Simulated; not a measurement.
# AlN (F-43m): V_Al-V_N, q = +2, part 2 of 2

Wanted: the geometry of V_Al-V_N at charge +2 in AlN (F-43m), and the states that it brings. We take a cell of 54 host atoms with 1 Al and 1 N taken out.

Plane-wave PAW DFT, r2SCAN; relaxation and single points of a defect supercell at fixed charge in a uniform background.

So far: The structure; Relaxing the atoms, r2SCAN.

## (2) Relaxing the atoms, r2SCAN (continued)

Level of this step: plane-wave PAW DFT, r2SCAN; relaxation of all atoms of a defect supercell at fixed charge in a uniform background; PAW set soft_1.

Step by step:

```
step  energy less that of the first step (eV)  largest force component (eV/Å)
   1                                   0.0000                          2.1593
   2                                  -2.4908                          1.7449
   3                                  -3.5852                          0.8689
   4                                  -3.7580                          0.3232
   5                                  -3.7930                          0.0392
   6                                  -3.7935                          0.0107
```

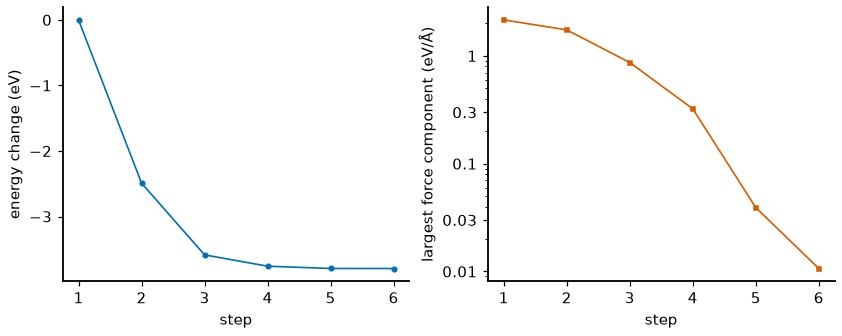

Energy and largest force along the relaxation.

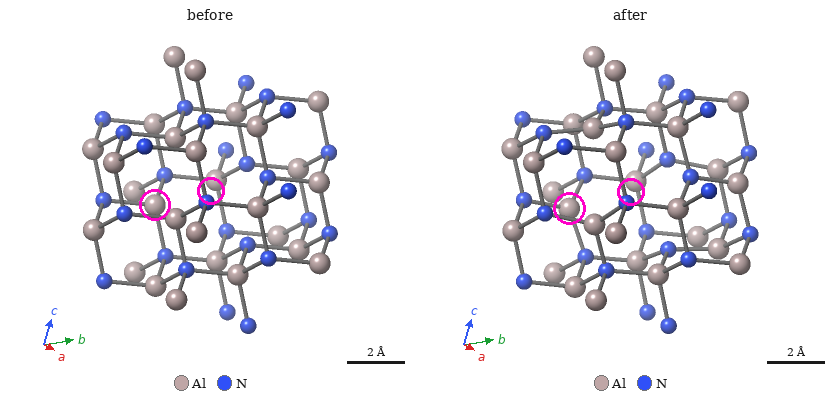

Before and after: the atoms that start within 5 Å of the centre. Al29, which moves most, is ringed if it is among them. A ring with no atom in it marks the empty centre.

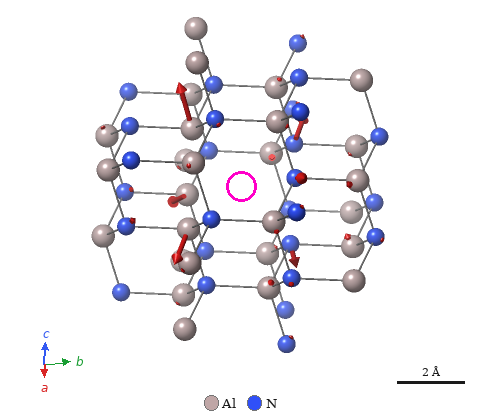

Displacements in the relaxation from the typed sites near the centre, exaggerated, the mean shift taken out; the longest in the cell stands for 0.35 Å. A ring marks the centre wherever it is empty.

The atoms that moved most (Å, from the sites as typed, ahead of the random displacement, the mean shift of all atoms taken out):

```
atom      dx      dy      dz  length
Al29  -0.201  -0.215  -0.197   0.354
Al25   0.210   0.203  -0.193   0.350
Al45  -0.182   0.183   0.210   0.333
 N18   0.150  -0.183  -0.203   0.311
 N34   0.085   0.130   0.136   0.207
 N33  -0.091  -0.067   0.099   0.151
Al21   0.025   0.040  -0.031   0.057
Al23  -0.047  -0.011  -0.028   0.056
```

The largest force component ends at 0.0107 eV/Å, within the tolerance of 0.02 eV/Å. The energy fell by 3.79 eV, counted from the randomly displaced start.

The atoms nearest to the centre after the run:

| atom | distance (Å) |
| --- | --- |
| N33 | 2.515 |
| N34 | 2.561 |
| N18 | 2.660 |
| Al45 | 2.684 |
| Al25 | 2.707 |
| Al29 | 2.711 |
| Al49 | 3.218 |
| N28 | 3.224 |
| N8 | 3.227 |
| Al32 | 3.227 |
| N26 | 3.228 |
| Al51 | 3.230 |
| Al30 | 3.232 |
| N12 | 3.238 |
| N44 | 3.238 |
| N46 | 3.246 |

## (3) Single point on the relaxed structure

Defect states can disperse in a cell of this size, so the energy is taken again at a 2×2×2 shifted mesh, on the relaxed structure. This run also reports how far each state near the gap is spread.

The sampling is now a 2×2×2 shifted mesh.

qp2.point/input.yaml reads:

```yaml
crystal:
  checkpoint: "../qp2.relax.run"
  host: checkpoint
total_charge: 2
basis:
  ecutwfc: 500
  xc_grid: 2
hamiltonian:
  xc: r2scan
  pseudopotentials: { kind: paw, paw: { folder: soft_1 } }
kpoints:
  mp_grid: { grid: [2, 2, 2], shift: [0.5, 0.5, 0.5] }
scf:
  occupations: { method: fermi_dirac, width: 0.01 }
  max_iter: 80
output:
  forces: true
  eigenvalues: true
  charged_corrections:
    epsilon: 4.64
    static_epsilon: 8.51
    defect_position: [0.375, 0.541667, 0.708333]
  eigenstates: { localisation: true }
  populations: true
checkpoint:
  read: "../qp2.relax.run"
  write: "../qp2.point.run"
  compress: false
  write_wavefunctions: false
  write_every: 100000
```

On the command line:

```bash
dft run input.yaml --threads 4 --pin off --max-ram 7536MiB --backend cpu --events-out ev --progress --plain --runs-dir out
```

Numbers of over 12 decimals in the logs are rounded to 6 here.

Log:

```text
[...]
crystal.checkpoint: the structure is that of <dir>, a `relax` run, at its step 6: its result, under r2scan at a charge of 2 e; 52 atoms read, 0 with a starting moment; crystal.structure_sha256 for this input is
[...]
Crystal: 52 atoms, lattice volume = 563.102 Å³
Basis set: ecut = 500 eV, 14331 PW (Γ), exchange–correlation on 144×144×144 points (8 copies of the dense FFT grid, shifted against one another)
Bands: 155, of which v1, the nominal top of the filled ones, is band 103 counted from 1 (102 counted from 0)
Symmetry: 1 space group operations
[...]
k-points: 4 of 8 (time reversal used)
[...]
Stability of the state it starts from, as read at its close in the unpolarized treatment: not read negative (Ritz values of 1 − χ₀K, real part plus size of imaginary part, from 1.1 to 1.7, by its mixing steps under no symmetry)
[...]
SCF iter  11: F=-24146.169103 eV  HF=-24146.169103 eV  |F-HF|=5.11e-8  |Δ(HF+E_count)|=   2.30e-8  Δρ=3.95e-6  dr2=9.61e-8  dr2_τ=1.01e-8  ethr=4.85e-11  ⟨swp⟩=16.0  Hψ=4422  notcnv=0
SCF 1 converged in 11 iterations: F = -24146.169103 eV  dr2 = 9.61e-8
[...]
SCF converged after 11 iterations
Free energy (F): -24146.169103 eV
[...]
Internal energy: -24146.169025 eV  (E = F + TS)
E sigma→0 (E₀):  -24146.169064 eV
Entropy (-TS):   -0.000078 eV (-0.001 meV/atom)
Fermi energy:    7.029050 eV
[...]
--- Forces (eV/Å), atoms counted from 1 ---
  atom   1  Al     0.03347687     0.02125118     0.05727562
  atom   2  N     -0.05254300    -0.02085636    -0.04494522
  [... 5 atoms left out ...]
  atom   8  N      0.01327686    -0.06601559    -0.07692942
  [... 9 atoms left out ...]
  atom  18  N     -0.00800930     0.30248136     0.22518395
  [... 6 atoms left out ...]
  atom  25  Al     0.01262152    -0.03595970     0.06235488
  [... 2 atoms left out ...]
  atom  28  N     -0.08367484    -0.06687401     0.04047122
  atom  29  Al     0.09652617     0.02573550     0.05395938
  [... 2 atoms left out ...]
  atom  32  Al     0.15030798     0.17135786    -0.02060526
  atom  33  N     -0.11855436    -0.14990424    -0.12375685
  atom  34  N      0.13384572    -0.04714757    -0.31001324
  [... 10 atoms left out ...]
  atom  45  Al     0.00693636     0.03501380    -0.01177141
  [... 3 atoms left out ...]
  atom  49  Al    -0.04901202    -0.10628767     0.04263082
  [... 3 atoms left out ...]
  max |Σ_I F_I| component: 1.86e-2 eV/Å
--- Charged-cell corrections in eV (Makov–Payne, q = +2.000 e, ε = 4.640 of the electrons, 8.510 with the ions) ---
[...]
E_corr1          = +2.170906  (monopole, q²α_M/2εL)
  F Makov-Payne    = n/a  (the rows are of the electrons' constant alone; dft place-levels tells what screens the charge)
[...]
--- Band table (eV) ---
[...]
[... further k-points left out ...]
--- Löwdin populations: 52 sites ---
  site symbol       q [e]
     0     Al      1.8625
     1      N      6.0345
  [... 5 atoms left out ...]
     7      N      6.0281
  [... 9 atoms left out ...]
    17      N      5.8341
  [... 6 atoms left out ...]
    24     Al      1.8187
  [... 2 atoms left out ...]
    27      N      6.0294
    28     Al      1.8182
  [... 2 atoms left out ...]
    31     Al      1.8558
    32      N      5.8526
    33      N      5.8810
  [... 10 atoms left out ...]
    44     Al      1.8212
  [... 3 atoms left out ...]
    48     Al      1.8628
  [... 3 atoms left out ...]
  spilling = 0.008013 (of n_electrons = 206.000000)
```

Elapsed: 46 s, on 4 threads of Arm Neoverse V1, shared host; peak memory 2.4 GiB.

In the SCF lines HF is the Harris–Foulkes energy and dr2 the Hartree energy of the density residual, in eV; the loop may stop once dr2 is under the threshold and the program's other checks hold. Hψ counts applications of the Hamiltonian.

Under r2SCAN at a 2×2×2 shifted mesh the largest force component on this structure is 0.31 eV/Å, so it isn't at rest in these settings.

From eigenstates.tsv, first k-point; energies on the run's zero. The participation number counts the atoms that a state is spread over, of 52; bands count from 0.

```
spin  band  energy (eV)  occupation  participation  largest share on  share
both    97        5.860        2.00           23.4               N34   0.11
both    98        5.872        2.00           19.1               N34   0.13
both    99        5.931        2.00           21.2               N34   0.10
both   100        6.091        2.00           24.9               N14   0.07
both   101        6.109        2.00           22.3               N50   0.08
both   102        6.922        2.00            4.2               N34   0.44
both   103        7.133        0.00            4.4               N18   0.34
both   104        8.655        0.00            8.5              Al45   0.20
both   105       11.034        0.00           33.8              Al29   0.06
both   106       11.242        0.00           31.1              Al45   0.07
both   107       11.338        0.00           30.6              Al29   0.10
```

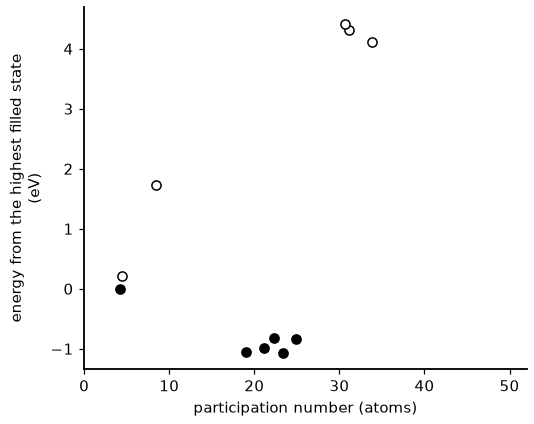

States next to the filling edge at the first k-point: energy against spread. Filled marks are occupied, open marks empty.

Under r2SCAN at the first k-point of a 2×2×2 shifted mesh, the highest filled state is spread over 4 of 52 atoms, and the lowest empty one, 0.21 eV above it, is spread over 4 of 52 atoms.

Valence electrons by atom (Löwdin), nearest atoms first, with the excess over far atoms of the same element, which can also hold differences between inequivalent host sites (the log counts sites from 0):

```csv
atom,distance from the centre (Å),electrons,excess
N33,2.51,5.853,-0.170
N34,2.56,5.881,-0.142
N18,2.66,5.834,-0.189
Al45,2.68,1.821,-0.038
Al25,2.71,1.819,-0.041
Al29,2.71,1.818,-0.041
Al49,3.22,1.863,0.003
N28,3.22,6.029,0.007
```

From the caveats of place-levels on the r2SCAN run of this state at a 2×2×2 shifted mesh, each cut to its opening words:

- charge +2: it parts from the run at its places by a charge that spreads by about 1.6 Å along one vector (1.3 Å or more is wide), by its potential at epsilon 4.64, taken [...]
- charge +2: its alignment with the host at atomic sites is doubtful: the mean over the far sites moves by -0.0785 eV from their farther parts to their nearer, more than [...]
- charge +2: its displacements don't fall off away from the defect: farther atoms stand 0.021 Å off the host's places

## (4) Results

```
charge                                                                 : +2
total moment                                                           : none, the run has no spin polarisation
energy over the lowest state of this charge, uncorrected               : 0.64 eV
energy gained in the first finished relaxation of this state as set up : 3.79 eV, from the randomly displaced start
largest displacement from the ideal sites                              : 0.35 Å
atoms nearest to the centre                                            : N 2.51, N 2.56, N 2.66, Al 2.68, Al 2.71, Al 2.71 Å
correction by place-levels, image charge and alignment (r2SCAN)        : -0.03 eV
highest filled state at the first k-point                              : spread over 4 of 52 atoms
lowest empty state at the first k-point                                : 0.21 eV above it, spread over 4 of 52 atoms
```

At charge +2 the cell relaxes by 3.79 eV from its start (a figure that depends in part on that start) in its first finished relaxation; after the last one (r2SCAN) atoms stand up to 0.35 Å from the ideal sites; at the first k-point the highest filled state is spread over 4 of 52 atoms and the lowest empty one lies 0.21 eV above it. place-levels (r2SCAN) holds charge +2 at 2 μB (lowest) and 0 μB (0.55 eV over the lowest), and puts (+2/+1) at 0.70 eV above the valence top, with a gap of 3.92 eV. Another run of this charge, with another spin or start, lies 0.64 eV lower under r2SCAN at a 2×2×2 shifted mesh, so this is not the ground state. The energy fell by 3.793 eV from the randomly displaced start; against the sites as typed, Al29 ends farthest off, by 0.35 Å, once the mean shift is taken out. Keep in mind: r2SCAN makes the gap too small and tends to spread out bound carriers; force components of up to 0.31 eV/Å remain in a run at the final settings.

[Logs are printed without paths, hosts, clocks, repeated set-up lines and the standing remarks that a program may print on its own settings, such as how far it seeks lower states.]

[Hosts, paths, dates, database ids (printed as entryN), source tags and the programs' standing remarks are cut or masked in the printed files.]

[A defect's name tells the site on which it was built; relaxed atoms can leave that site.]

[For some hosts the program warned that the k-mesh of the response run may be too coarse for force constants and the static dielectric constant; such warnings are not shown here.]
